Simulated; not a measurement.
**C (Fd-3m, 2 atoms in the cell) under biaxial strain in the (001) plane**

Wanted: the shifts of the zone-centre modes of C (Fd-3m, 2 atoms in the cell) with strain.

Method: DFT LDA, scalar-relativistic, plane waves, PAW; PAW set soft_1.

### Step 1. Starting point

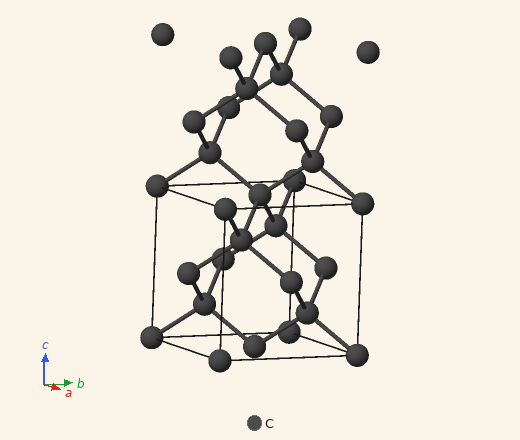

The cell as given, slightly off an axis (carbon dark grey). 1×1×2 cells are drawn. This picture shows the conventional cell, with its axes. Bonds to atoms that aren't drawn are left out. Some periodic images of atoms are drawn too.

### Step 2. A rough relaxation first

A rough relaxation comes first, because large forces or stress need no tight tolerances yet.

input.yaml

```yaml
crystal:
  lattice:
    - [0.0, 1.78337, 1.78337]
    - [1.78337, 0.0, 1.78337]
    - [1.78337, 1.78337, 0.0]
  atoms:
    - { symbol: C, position: [0.5, 0.5, 0.5] }
    - { symbol: C, position: [0.75, 0.75, 0.75] }
kpoints:
  mp_grid: { grid: [10, 10, 10] }
hamiltonian:
  xc: lda
  pseudopotentials: { kind: paw, paw: { folder: soft_1 }, xc_functional: pbe }
scf:
  occupations: { method: gaussian, width: 0.1 }
output:
  forces: true
  stress: true
  eigenvalues: true
relax:
  adjacent_minimum: "off"
  f_tol: 0.05
  max_steps: 80
  cell: { stress_tol: 0.5 }
```

On the command line:

```console
> dft run input.yaml --threads 4 --pin off --max-ram 10240MiB --backend cpu --events-out ev --progress --plain --runs-dir out
```

Numbers of over 12 decimals in the logs are rounded to 6 here.

The log of the run:

```text
The last accepted step is kept in <dir> (removed where the run ends without a failure and the disk answers)
Engine: dft, aarch64-unknown-linux-gnu
Pseudopotentials: kind: paw
Pseudopotential: C, paw, valence charge 4, recommended cutoff 420 eV (normal), soft_1/C.paw
Functional definition: SPW92
  exchange = slater_x
  correlation = pw_c
Crystal: 2 atoms, lattice volume = 11.344 Å³
[...]
--- Relaxed structure (3 steps of the walk, 3 accepted, 1 SCFs on fresh bases) ---
  F+E_penalty+E_count = -485.99037661 eV   max|allowed force component| = 3.701e-17 eV/Å   (the final SCF, on the basis selected at the relaxed cell)
  cell:  # Å, volume = 11.0108 Å³
    - [0, 1.765749, 1.765749]
    - [1.765749, 0, 1.765749]
    - [1.765749, 1.765749, 0]
  atoms:
    - { symbol: C, position: [0.5, 0.5, 0.5] }
    - { symbol: C, position: [0.75, 0.75, 0.75] }
[key lines of the parts left out:]
SCF converged after 7 iterations
Free energy (F): -485.990377 eV
Fermi energy:    15.743074 eV
P = ⅓ Tr σ = -0.0150 GPa (-0.150 kbar)
```

Wall time 1.1 s (4 threads of Arm Neoverse N1, shared host); peak memory 0.23 GiB.

Step by step:

| step | energy less that of the first step (eV) | largest force component (eV/Å) | pressure (GPa) | volume (Å³) |
| --- | --- | --- | --- | --- |
| 1 | 0.0000 | 0.0000 | -13.21 | 11.34 |
| 2 | -0.0128 | 0.0000 | -5.19 | 11.14 |
| 3 | -0.0155 | 0.0000 | 0.20 | 11.01 |
| 4* | -0.0141 | 0.0000 | -0.01 | 11.01 |

Relaxation steps marked * repeat the geometry before them on a plane-wave basis chosen anew for their cell, so energy and pressure can jump there.

Forces are held to the 48 operations that the run works with; a distortion that breaks them can't arise in this run.

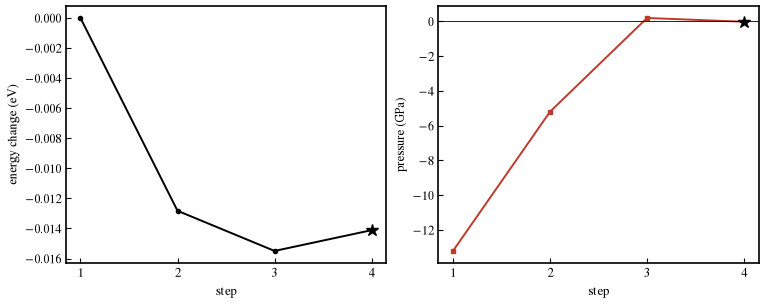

Energy and pressure along the relaxation. Stars mark steps on a basis chosen anew.

| conventional cell, symmetrised | before | after | change |
| --- | --- | --- | --- |
| a (Å) | 3.567 | 3.531 | -1.0 % |
| b (Å) | 3.567 | 3.531 | -1.0 % |
| c (Å) | 3.567 | 3.531 | -1.0 % |
| volume (Å³/atom) | 5.67 | 5.51 | -2.9 % |

Final coordinates:

```xyz
2
Lattice="0.0000 1.7657 1.7657 1.7657 0.0000 1.7657 1.7657 1.7657 0.0000" Properties=species:S:1:pos:R:3 pbc="T T T"
C     1.7657    1.7657    1.7657
C     2.6486    2.6486    2.6486
```

Numbers from this step:

- pressure: -0.01498 GPa
- gap on the k-mesh: 4.211 eV
- volume per atom: 5.505 Å³

In this step the volume went from 5.67 to 5.51 Å³/atom.

### Step 3. Bringing the structure to rest

The cell and atoms are relaxed, since residual forces and stress would shift the frequencies.

input.yaml

```yaml
crystal:
  lattice:
    - [0.0, 1.7657494264, 1.7657494264]
    - [1.7657494264, 0.0, 1.7657494264]
    - [1.7657494264, 1.7657494264, 0.0]
  atoms:
    - { symbol: C, position: [0.5, 0.5, 0.5] }
    - { symbol: C, position: [0.75, 0.75, 0.75] }
kpoints:
  mp_grid: { grid: [12, 12, 12] }
hamiltonian:
  xc: lda
  pseudopotentials: { kind: paw, paw: { folder: soft_1 }, xc_functional: pbe }
scf:
  occupations: { method: gaussian, width: 0.02 }
output:
  forces: true
  stress: true
  eigenvalues: true
  write_density: true
  write_potential: true
  elf: true
  volumetric_format: npy
relax:
  adjacent_minimum: "off"
  f_tol: 0.005
  max_steps: 80
  cell: { stress_tol: 0.05 }
```

The log of the run:

```text
[...]
Crystal: 2 atoms, lattice volume = 11.011 Å³
Basis set: ecut = 420 eV, 181 PW (Γ)
Bands: 8, of which v1, the nominal top of the filled ones, is band 4 counted from 1 (3 counted from 0)
Symmetry: 48 space group operations
[...]
k-points: 72 of 1728
[...]
SCF iter   1: F=—  HF=-486.719976 eV  |F-HF|=—  |Δ(HF+E_count)|=         —  Δρ=1.47e-1  dr2=1.68e0  ethr=3.10e-3  ⟨swp⟩=4.8  Hψ=3712  notcnv=0
[...]
SCF iter   6: F=-485.990475 eV  HF=-485.990475 eV  |F-HF|=1.31e-12  |Δ(HF+E_count)|=   5.42e-9  Δρ=2.47e-7  dr2=1.64e-12  ethr=1.28e-10  ⟨swp⟩=4.9  Hψ=2583  notcnv=0
SCF 1 converged in 6 iterations: F = -485.990475 eV  dr2 = 1.64e-12
[...]
relax step   1: F+E_penalty+E_count = -485.99047453 eV  Δ(F+E_penalty+E_count) = +0.000e0 eV  max|allowed force component| = 1.156e-17 eV/Å  Δτ_max = 0.0000 Å  P = -0.021 GPa  Ω = 11.011 Å³  (6 SCF iters, accepted)
[...]
SCF iter   1: F=—  HF=-485.990475 eV  |F-HF|=—  |Δ(HF+E_count)|=         —  Δρ=2.57e-7  dr2=2.16e-12  ethr=1.77e-8  ⟨swp⟩=3.3  Hψ=5417  notcnv=0
eigensolver tolerance schedule: the retry pair's looser diagonalisation over-reported the residual by 654207.93 of it (diagonalisation noise at an unbounded share of the residual, at the tolerance the schedule requests for it); recorded, not acted on — ethr = c·dr2/N_el stays at c = 1.0e-1
[...]
SCF iter   6: F=-485.990475 eV  HF=-485.990475 eV  |F-HF|=5.68e-14  |Δ(HF+E_count)|=  1.71e-13  Δρ=2.15e-10  dr2=3.61e-18  ethr=1.00e-12  ⟨swp⟩=1.6  Hψ=1550  notcnv=0
SCF 2 converged in 6 iterations: F = -485.990475 eV  dr2 = 3.61e-18
relax step   2: F+E_penalty+E_count = -485.99047453 eV  Δ(F+E_penalty+E_count) = -1.137e-13 eV  max|allowed force component| = 1.850e-17 eV/Å  Δτ_max = 0.0000 Å  P = -0.021 GPa  Ω = 11.011 Å³  stress off target by 2.14e-2 GPa  SCF on the basis re-selected at this cell (its energy is not comparable with the rows above)  (6 SCF iters)
basis re-selected at this cell: Δ(F+E_penalty+E_count) = -1.137e-13 eV, ΔP = +0.000 GPa vs the last step (what re-selecting the basis moved, of the pressure what is left beyond the Pulay correction that the steps carried, after the strain that the cell walked since its last selection, with what the two solves' SCF thresholds leave and, on support functions, any second-order correction that the steps lacked; it is no  [...]
SCF converged after 6 iterations
Free energy (F): -485.990475 eV
[...]
Internal energy: -485.990475 eV  (E = F + TS)
E sigma→0 (E₀):  -485.990475 eV
Fermi energy:    15.738944 eV
[...]
--- Stress (GPa, compression-positive) ---
       -0.021434       0.000000      -0.000000
       -0.000000      -0.021434      -0.000000
       -0.000000       0.000000      -0.021434
  P = ⅓ Tr σ = -0.0214 GPa (-0.214 kbar)
--- Band table (eV; the first three rows and the last of 72) ---
[...]
--- Relaxed structure (1 steps of the walk, 1 accepted, 1 SCFs on fresh bases) ---
[...]
cell:  # Å, volume = 11.0108 Å³
    - [0.0, 1.7657494264, 1.7657494264]
    - [1.7657494264, 0.0, 1.7657494264]
    - [1.7657494264, 1.7657494264, 0.0]
  atoms:
    - { symbol: C, position: [0.500000, 0.500000, 0.500000] }
    - { symbol: C, position: [0.750000, 0.750000, 0.750000] }
```

It took 0.82 s on 4 threads; peak memory 0.25 GiB; 2.4 s of CPU time.

Little changed from the start: no atom moved by 0.005 Å and no cell edge by 0.1 %.

This step gave:

- pressure: -0.02143 GPa
- gap on the k-mesh: 4.202 eV

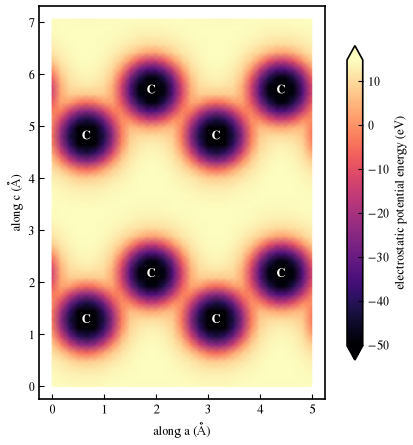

Electrostatic potential energy in the ac plane of a cell with a along [110], b along [-110] and c along [001] of the cube at fractional y = 0.000, with atoms of C within 0.2 Å of it. With pseudopotentials it is smooth inside the atoms' cores, unlike the true potential. The map starts off the cell's origin, so that atoms lie inside it.

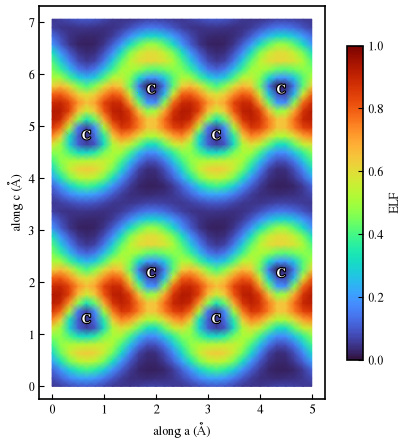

ELF in the ac plane of a cell with a along [110], b along [-110] and c along [001] of the cube at fractional y = 0.000, with atoms of C within 0.2 Å of it. It is the smooth field of the valence electrons, not physical close to the nuclei. The map starts off the cell's origin, so that atoms lie inside it.

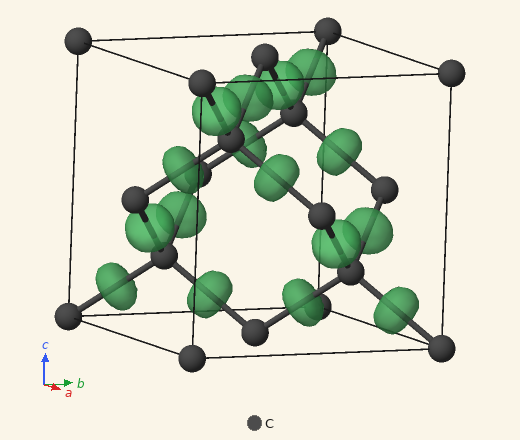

Surface of ELF = 0.85. Bonds to atoms that aren't drawn are left out.

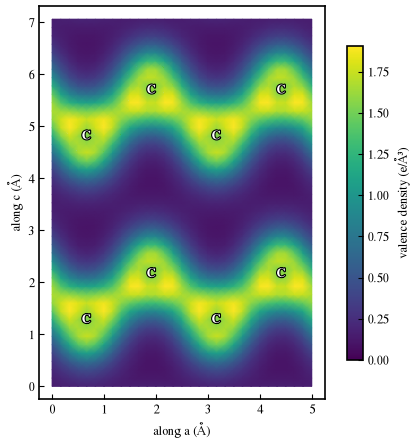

Valence density in the ac plane of a cell with a along [110], b along [-110] and c along [001] of the cube at fractional y = 0.000, with atoms of C within 0.2 Å of it. It is the smooth field of the valence electrons, not physical close to the nuclei. The map starts off the cell's origin, so that atoms lie inside it.

In this step the volume went from 5.51 to 5.51 Å³/atom.

### Step 4. Tight relaxation

Phonons need small forces and stress, so the relaxation is finished with tight tolerances on 12×12×12 k points.

input.yaml, the sections that differ from step 3:

```yaml
scf:
  occupations: { method: fixed }
output:
  forces: true
  stress: true
  eigenvalues: true
relax:
  adjacent_minimum: "off"
  f_tol: 0.001
  max_steps: 60
  cell: { stress_tol: 0.01 }
# crystal, kpoints, hamiltonian: as in step 3
```

The log of the run:

```text
[...]
Crystal: 2 atoms, lattice volume = 11.011 Å³
Basis set: ecut = 420 eV, 181 PW (Γ)
Bands: 8, of which v1, the nominal top of the filled ones, is band 4 counted from 1 (3 counted from 0)
Symmetry: 48 space group operations
[...]
k-points: 72 of 1728
[...]
P = ⅓ Tr σ = -0.0086 GPa (-0.086 kbar)
--- Band table (eV; the first three rows and the last of 72) ---
[...]
--- Relaxed structure (2 steps of the walk, 2 accepted, 1 SCFs on fresh bases) ---
[...]
cell:  # Å, volume = 11.0105 Å³
    - [0, 1.765733, 1.765733]
    - [1.765733, 0, 1.765733]
    - [1.765733, 1.765733, 0]
  atoms:
    - { symbol: C, position: [0.500000, 0.500000, 0.500000] }
    - { symbol: C, position: [0.750000, 0.750000, 0.750000] }
[key lines of the parts left out:]
SCF converged after 4 iterations
Free energy (F): -485.990476 eV
Fermi energy:    13.638634 eV
```

Wall time 0.94 s (4 threads); peak memory 0.24 GiB.

Little changed from the start: no atom moved by 0.005 Å and no cell edge by 0.1 %.

Numbers from this step:

```yaml
pressure: -0.008565 GPa
```

The forces vanish by symmetry and the pressure is -0.009 GPa, within the tolerances set. The cell now holds 5.51 Å³/atom.

### Step 5. Zone-centre response at rest

The modes at rest are the reference of the series, and the response to a field gives the dielectric tensor and the Born charges.

input.yaml, the sections that differ from step 4:

```yaml
crystal:
  lattice:
    - [0.0, 1.7657332856, 1.7657332856]
    - [1.7657332856, 0.0, 1.7657332856]
    - [1.7657332856, 1.7657332856, 0.0]
  atoms:
    - { symbol: C, position: [0.5, 0.5, 0.5] }
    - { symbol: C, position: [0.75, 0.75, 0.75] }
output:
  eigenvalues: true
phonons:
  method: dfpt
  dielectric: true
  rigid_motions: translations
# kpoints, hamiltonian, scf: as in step 4
# relax: removed
```

The log of the run:

```text
[...]
Crystal: 2 atoms, lattice volume = 11.010 Å³
Basis set: ecut = 420 eV, 181 PW (Γ), exchange–correlation on 40×40×40 points (8 copies of the dense FFT grid, shifted against one another)
Bands: 8, of which v1, the nominal top of the filled ones, is band 4 counted from 1 (3 counted from 0)
Symmetry: 48 space group operations
k-points: 280 of 1728 (irreducible under 4 space group operations, time reversal used)
[...]
SCF iter   1: F=—  HF=-486.720076 eV  |F-HF|=—  |Δ(HF+E_count)|=         —  Δρ=1.47e-1  dr2=1.69e0  ethr=3.10e-3  ⟨swp⟩=3.9  Hψ=12868  notcnv=0  defer=483
[...]
SCF iter   7: F=-485.990477 eV  HF=-485.990477 eV  |F-HF|=2.31e-11  |Δ(HF+E_count)|=  2.21e-10  Δρ=1.41e-6  dr2=5.92e-11  ethr=1.25e-12  ⟨swp⟩=7.0  Hψ=11684  notcnv=0
SCF 1 converged in 7 iterations: F = -485.990477 eV  dr2 = 5.92e-11
[...]
NSCF: frozen V_eff on 1 k-points
DFPT response loops at Γ: preconditioner auto → none (the input reference at scf.mixing.eps_inf says where Resta's filter doesn't serve); β = 0.50; Broyden in place of MSR1
── the response to a field inside a basis, on 12×12×12 k-points: an SCF that follows is theirs, and a resumed run solves both again ──
Bands: 5, of which v1, the nominal top of the filled ones, is band 4 counted from 1 (3 counted from 0)
k-points: 182 of 1728 (irreducible under 12 space group operations)
[...]
Eigensolver: Dense (182 Hₖ)
SCF iter   1: F=—  HF=-485.993576 eV  |F-HF|=—  |Δ(HF+E_count)|=         —  Δρ=5.69e-4  dr2=4.36e-6  ethr=1.00e-1
[...]
SCF iter   3: F=-485.993579 eV  HF=-485.993579 eV  |F-HF|=1.32e-9  |Δ(HF+E_count)|=   7.79e-7  Δρ=1.04e-5  dr2=1.57e-9  ethr=1.27e-8
SCF 1 converged in 3 iterations: F = -485.993579 eV  dr2 = 1.57e-9
[...]
SCF converged after 7 iterations
Free energy (F): -485.990477 eV
[...]
Internal energy: -485.990477 eV  (E = F + TS)
E sigma→0 (E₀):  -485.990477 eV
Fermi energy:    13.638635 eV
[...]
--- Band table (eV; the first three rows and the last of 280) ---
[...]
--- Phonons (Γ-DFPT): 1 representative perturbation + reference, on 280 of 1728 k-points (Σ response iterations 3) ---
  k mesh reduced under 4 symmetry operations, with k and −k counted as one. Each operation leaves every solved perturbation unchanged. A smaller set is not considered because the run solves the response to a homogeneous field
  ASR residual: 4.925e-4 → 0.000e0 eV/Å²; symmetrization residual: 1.290e-13 eV/Å²
  ASR residual per site (eV/Å²): 4.92e-4 4.92e-4
  Γ frequencies (cm⁻¹): 0.00 0.00 0.00 1322.60 1322.60 1322.60
  ε∞ (high-frequency dielectric tensor):
        5.763965    -0.000000    -0.000000
       -0.000000     5.763965     0.000000
       -0.000000     0.000000     5.763965
  ε⁰ (static dielectric tensor: ions relaxed, cell fixed):
        5.763965    -0.000000    -0.000000
       -0.000000     5.763965     0.000000
       -0.000000     0.000000     5.763965
  ε⁰ − ε∞ (ionic part):
        0.000000    -0.000000     0.000000
       -0.000000     0.000000    -0.000000
        0.000000    -0.000000     0.000000
  softest optical mode at Γ: 1322.60 cm⁻¹; the repairs (sum rule, projections) moved no ω² at Γ by more than (3.34 cm⁻¹)²
  Born effective charges Z* (e; rows j = field, columns β = displacement):
    site 0:
         0.00000    0.00000    0.00000
        -0.00000    0.00000   -0.00000
        -0.00000   -0.00000    0.00000
    site 1:
         0.00000   -0.00000   -0.00000
         0.00000   -0.00000    0.00000
         0.00000    0.00000   -0.00000
  Z* charge neutrality: 3.657e-4 e pre-enforcement
  solved inside a basis spanned on kpoints, on 12×12×12 k-points, its susceptibility summed on 18×18×18: ε∞ is read to err by 1.5e-2, Z* by 4.3e-3 e (field_mesh: kpoints solves on kpoints)
  optical modes at Γ without the LO–TO term, one row a degenerate level:
      ω (cm⁻¹)  modes    IR ((D/Å)²/amu)
       1322.60      3             0.0000
  optical modes at Γ + LO–TO along q̂ = [1.0000, 0.0000, 0.0000]:
      ω (cm⁻¹)  modes    IR ((D/Å)²/amu)
       1322.60      3             0.0000
  optical modes at Γ + LO–TO along q̂ = [0.0000, 1.0000, 0.0000]:
      ω (cm⁻¹)  modes    IR ((D/Å)²/amu)
       1322.60      3             0.0000
  optical modes at Γ + LO–TO along q̂ = [0.0000, 0.0000, 1.0000]:
      ω (cm⁻¹)  modes    IR ((D/Å)²/amu)
       1322.60      3             0.0000
```

It took 9.8 s on 4 threads; peak memory 0.41 GiB.

This step gave:

| Item | Value |
| --- | --- |
| sum-rule residual before enforcement | 4.92e-4 eV/Å² |
| miss of the charge sum rule | 3.66e-4 e |
| estimated error of the dielectric tensor | 0.01503 |
| estimated error of the Born charges | 0.004274 e |
| point group | m-3m |
| highest optical mode at the zone centre (no LO-TO term) | 1323 cm⁻¹ |
| lowest optical zone-centre mode | 1323 cm⁻¹ |
| mean high-frequency dielectric constant | 5.764 |
| largest Born charge (third of the trace) | 0 e |
| mean static dielectric constant | 5.764 |
| top of the zone-centre spectrum with the field | 1323 cm⁻¹ |

Patterns of degenerate modes are one choice out of their space. Modes at Γ:

| mode | frequency (cm⁻¹) | symmetry |
| --- | --- | --- |
| 1 | 0.0 | acoustic |
| 2 | 0.0 | acoustic |
| 3 | 0.0 | acoustic |
| 4 | 1322.6 | T2g |
| 5 | 1322.6 | T2g |
| 6 | 1322.6 | T2g |

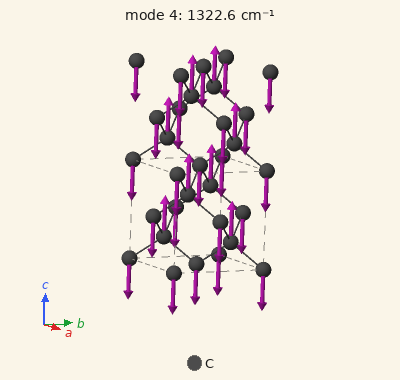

Displacement patterns of mode 4 at Γ; arrows are exaggerated. Bonds to atoms that aren't drawn are left out. 1×1×2 conventional cells are drawn. Some periodic images of atoms are drawn too.

Optical modes at the zone centre, without and with the macroscopic field of the longitudinal modes; each column is sorted by frequency, so a row need not hold one and the same mode. Modes with and without the field, by row:

| rank among optical modes | no field (cm⁻¹) | q along (1, 0, 0) (cm⁻¹) |
| --- | --- | --- |
| 1 | 1323 | 1323 |
| 2 | 1323 | 1323 |
| 3 | 1323 | 1323 |

The Born charge (rows field, columns displacement) vanishes on all sites.

High-frequency dielectric tensor:

```
5.76 0.00 0.00
0.00 5.76 0.00
0.00 0.00 5.76
```

Static dielectric tensor (ions relaxed, fixed cell):

```
5.76 0.00 0.00
0.00 5.76 0.00
0.00 0.00 5.76
```

Before it was imposed, the acoustic sum rule was missed by 4.9e-4 eV/Å² and the charge sum rule by 3.7e-4 e. Small misses are needed for a sound result but don't prove that mesh and cutoff are converged. The lowest optical mode is real, 1323 cm⁻¹.

### Step 6. A member of the series: biaxial strain of +4 % in the (001) plane

The cell takes a biaxial strain of +4 % in the (001) plane. The strained lengths are held, while the rest of the cell and the atoms relax.

input.yaml, the sections that differ from step 5:

```yaml
crystal:
  lattice:
    - [0.0, 1.8363626171, 1.7518037043]
    - [1.8363626171, 0.0, 1.7518037043]
    - [1.8363626171, 1.8363626171, 0.0]
  atoms:
    - { symbol: C, position: [0.5, 0.5, 0.5] }
    - { symbol: C, position: [0.75, 0.75, 0.75] }
  conventional_axes: [[-1, 1, 1], [1, -1, 1], [1, 1, -1]]
output:
  forces: true
  stress: true
  eigenvalues: true
relax:
  adjacent_minimum: "off"
  f_tol: 0.001
  max_steps: 60
  cell: { stress_tol: 0.01, fix: [a, b, gamma] }
# kpoints, hamiltonian, scf: as in step 5
# phonons: removed
```

The log of the run:

```text
[...]
Crystal: 2 atoms, lattice volume = 11.815 Å³
Basis set: ecut = 420 eV, 257 PW (Γ)
Bands: 8, of which v1, the nominal top of the filled ones, is band 4 counted from 1 (3 counted from 0)
Symmetry: 16 space group operations
[...]
k-points: 163 of 1728
[...]
P = ⅓ Tr σ = -27.9545 GPa (-279.545 kbar)
--- Band table (eV; the first three rows and the last of 163) ---
[...]
--- Relaxed structure (4 steps of the walk, 4 accepted, 2 SCFs on fresh bases) ---
[...]
cell:  # Å, volume = 11.7845 Å³
    - [0, 1.8363626171, 1.747290]
    - [1.8363626171, 0, 1.747290]
    - [1.8363626171, 1.8363626171, 0]
  atoms:
    - { symbol: C, position: [0.5, 0.5, 0.5] }
    - { symbol: C, position: [0.750000, 0.750000, 0.750000] }
[key lines of the parts left out:]
SCF converged after 4 iterations
Free energy (F): -485.867049 eV
Fermi energy:    12.880048 eV
```

Wall time 3.3 s (4 threads); peak memory 0.27 GiB.

The steps of the relaxation:

| step | energy less that of the first step (eV) | largest force component (eV/Å) | pressure (GPa) | volume (Å³) |
| --- | --- | --- | --- | --- |
| 1 | 0.0000 | 0.0000 | -28.89 | 11.81 |
| 2 | -0.0004 | 0.0000 | -27.96 | 11.79 |
| 3 | -0.0004 | 0.0000 | -27.95 | 11.78 |
| 4* | -0.0002 | 0.0000 | -27.97 | 11.78 |
| 5 | -0.0002 | 0.0000 | -27.95 | 11.78 |
| 6* | -0.0002 | 0.0000 | -27.95 | 11.78 |

Relaxation steps marked * repeat the geometry before them on a plane-wave basis chosen anew for their cell, so energy and pressure can jump there.

The run keeps the 16 symmetry operations that it works with, so distortions that break them were not tested.

| conventional cell, symmetrised | before | after | change |
| --- | --- | --- | --- |
| a (Å) | 2.597 | 2.597 | +0.0 % |
| b (Å) | 2.597 | 2.597 | +0.0 % |
| c (Å) | 3.504 | 3.495 | -0.3 % |
| volume (Å³/atom) | 5.91 | 5.89 | -0.3 % |

Final coordinates:

```xyz
2
Lattice="0.0000 1.8364 1.7473 1.8364 0.0000 1.7473 1.8364 1.8364 0.0000" Properties=species:S:1:pos:R:3 pbc="T T T"
C     1.8364    1.8364    1.7473
C     2.7545    2.7545    2.6209
```

This step gave:

```
pressure          : -27.95 GPa
gap on the k-mesh : 2.839 eV
volume per atom   : 5.892 Å³
```

The forces vanish by symmetry.

The cell shrank by 0.3 % in volume.

[end of part 1 of 2]

[Logs are printed without paths, hosts, clocks, repeated set-up lines and the standing remarks that a program may print on its own settings, such as how far it seeks lower states.]

[Hosts, paths, dates, database ids (printed as entryN), source tags and the programs' standing remarks are cut or masked in the printed files.]
